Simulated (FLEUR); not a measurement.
```yaml
crystal:
  lattice:
    - [3.17437, -0.01512, 0.02063]
    - [-1.57409, -2.79156, 0.02712]
    - [-0.02299, 0.04817, -3.46116]
  atoms:
    - { symbol: Zr, position: [0.00000, 0.00000, 0.00000] }
    - { symbol: B, position: [0.33333, 0.66667, 0.50000] }
    - { symbol: B, position: [0.66667, 0.33333, 0.50000] }
```

Space group P-1; changed on purpose from its base cell (cell strained at random at fixed volume).

These are results of FLEUR Kohn-Sham DFT of a periodic cell, BH, DFT+U, all-electron (FLEUR), not measurements.

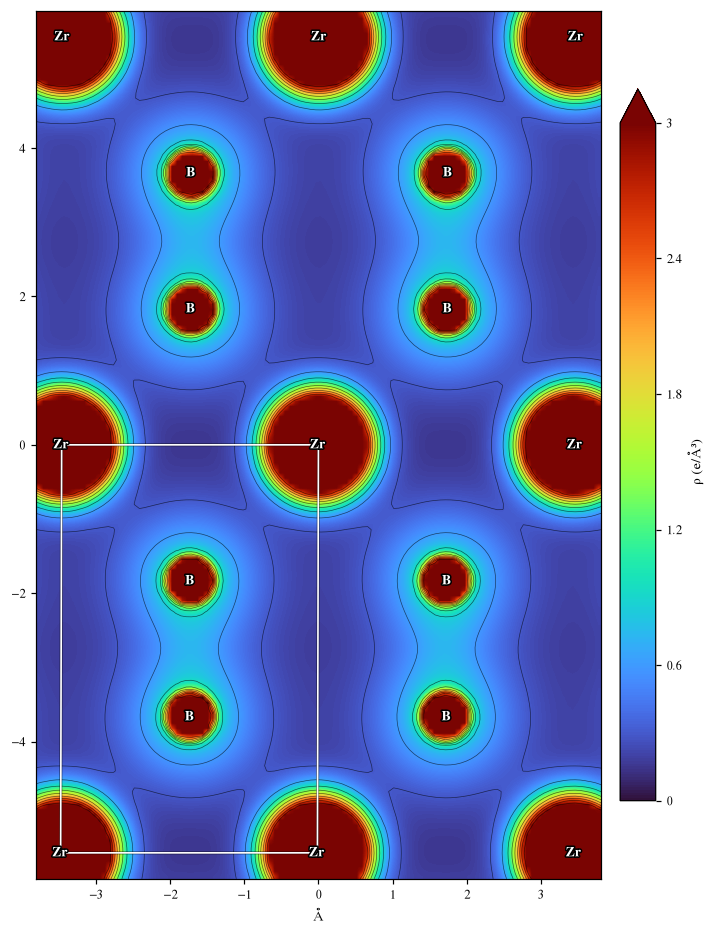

ZrB$_{2}$. Total electron density on the (110) plane of the conventional cell.

> Describe what can be read from this map.

The section cuts through Zr and B sites. B–B (1.83 Å): the density is about 0.73 e/Å³ at the midpoint. Zr–B (2.52 Å): ρ at the midpoint is about 0.31 e/Å³. Between the atoms the lowest density in this plane is 0.15 e/Å³.

The BH+U single point behind this (3 atoms in its input) took 62 s (wall time) on one thread of Arm Neoverse V2. Command: `inpgen -f crystal.txt -profile fastHighL; fleur_MPI`. The host was shared with other jobs, which can slow a run.
